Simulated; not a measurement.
# A sum rule for AlP

AlP in the cubic space group F4̄3m, with a = 5.463 Å. The program computed the response with PBE, from independent transitions between the bands, on a mesh of 10 × 10 × 10 k-points with the bands interpolated in between, with Gaussian lines of 0.17 eV full width.

All transitions between bands add to the electrons' share of the dielectric constant, ε∞, each weighted by the inverse of its energy.

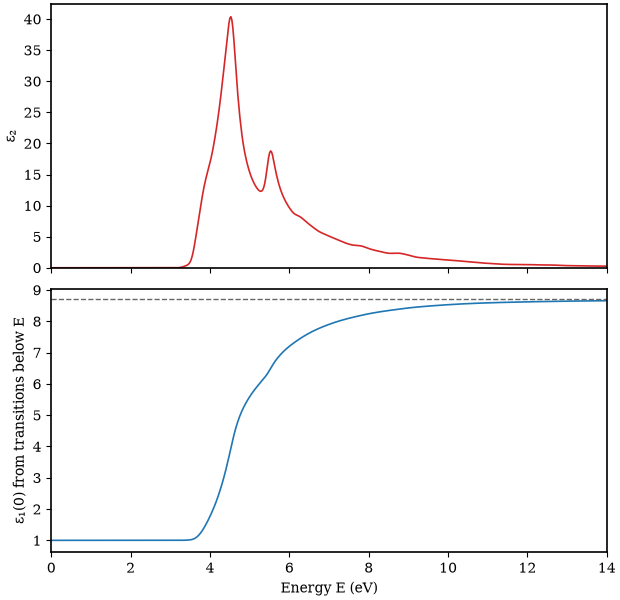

The lower curve adds up the transitions by ε₁(0) = 1 + (2/π) ∫ ε₂(E)/E dE, from zero to the energy on the axis. The dashed line marks where the run's own curve of ε₁ starts, 8.71. Half of what exceeds 1 is reached at 4.7 eV; transitions above 8 eV add 0.47. The integral ends at 8.66, within one per cent of that line. Weighted with E instead of 1/E, the same integral counts electrons: up to 14 eV it comes to 6.6 electrons for each AlP.

Local fields, left out here, as a rule lower ε∞. The attraction between electron and hole is left out; it would move strength to lower energies. PBE as a rule gives too small a gap, and with it too large a dielectric constant.

Cost of the run (SCF, optical response and bands, PBE, AlP, 2 atoms, k-mesh 7×7×7, cutoff 420 eV, dense mesh 10×10×10): 8.8 s of wall time on 4 threads of AMD EPYC (Zen 3), shared host.
